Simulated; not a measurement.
```yaml
crystal:
  lattice:
    - [5.78555, 0.00000, 0.00000]
    - [-2.89277, 5.01043, 0.00000]
    - [0.00000, 0.00000, 22.72388]
  atoms:
    - { symbol: Au, position: [0.33333, 0.16667, 0.35205] }
    - { symbol: Au, position: [0.33333, 0.66667, 0.35205] }
    - { symbol: Au, position: [0.83333, 0.16667, 0.35205] }
    - { symbol: Au, position: [0.83333, 0.66667, 0.35205] }
    - { symbol: Au, position: [0.66667, 0.33333, 0.45599] }
    - { symbol: Au, position: [0.66667, 0.83333, 0.45599] }
    - { symbol: Au, position: [0.16667, 0.33333, 0.45599] }
    - { symbol: Au, position: [0.16667, 0.83333, 0.45599] }
    - { symbol: Au, position: [0.00000, 0.50000, 0.55993] }
    - { symbol: Au, position: [0.00000, 0.00000, 0.55993] }
    - { symbol: Au, position: [0.50000, 0.50000, 0.55993] }
    - { symbol: Au, position: [0.50000, 0.00000, 0.55993] }
    - { symbol: N, position: [0.16667, 0.33333, 0.66731] }
    - { symbol: O, position: [0.10863, 0.49841, 0.66731] }
```

Not relaxed (largest force 0.8 eV/Å).

Level of theory: Kohn-Sham DFT of a periodic cell, PBE, built-in PAW.

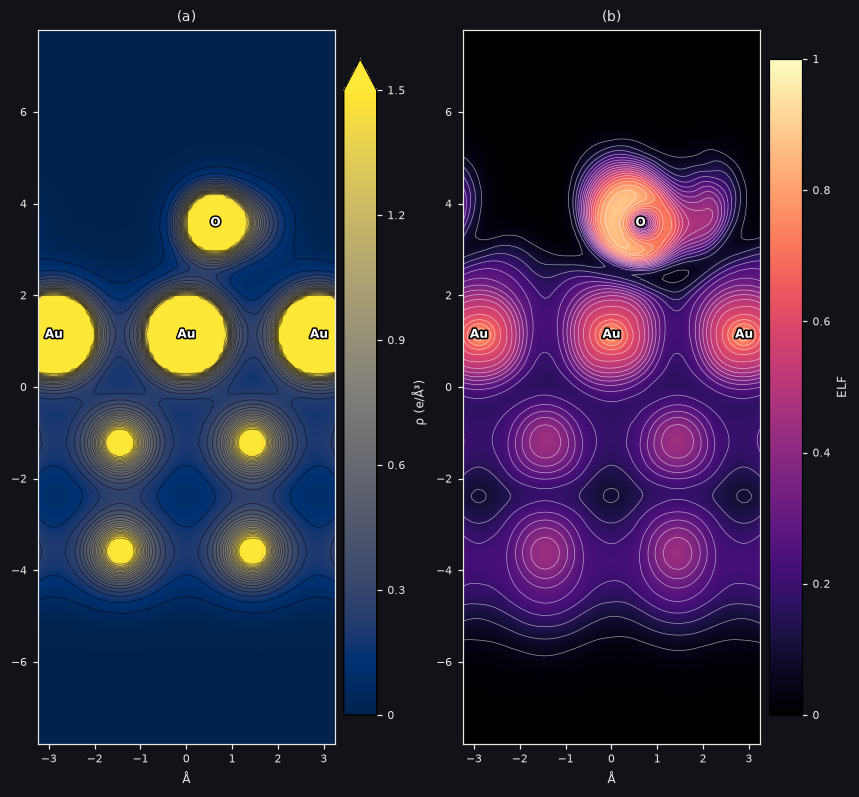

Au12NO (slab). (a) valence pseudo-density; (b) ELF on the (010) plane of the calculation cell, a cut from vacuum to vacuum.

Interpret the plot.

Answer.
- The plane passes through Au and O nuclei.
- Atoms just off the plane (Au, 0.8 Å away and N, 0.8 Å away) can leave unmarked features too.
- Au–O (2.52 Å): ρ at the midpoint is about 0.31 e/Å³, with its minimum of 0.26 e/Å³ about 1.4 Å from Au; the ELF is about 0.15 at the midpoint; no localised pair shows between them.
- The density dies away to nearly zero in the vacuum.
- The features right at Au lie inside the PAW spheres, where the map follows smoothed inner orbitals and isn't to be read closely.

Metal or insulator at this level of theory?

Answer. It is gapless in this calculation (a metal or semimetal).

Time and hardware: the PBE single point behind this (14 atoms in its input) took 88 s on 4 threads of Arm Neoverse V1, with a peak memory of 2.7 GiB. The command was `dft run input.yaml --threads 4 --pin off --max-ram 11264MiB --backend cpu --events-out ev --progress --plain --runs-dir out`. The host was shared, so the time is rough. The program was a development build.
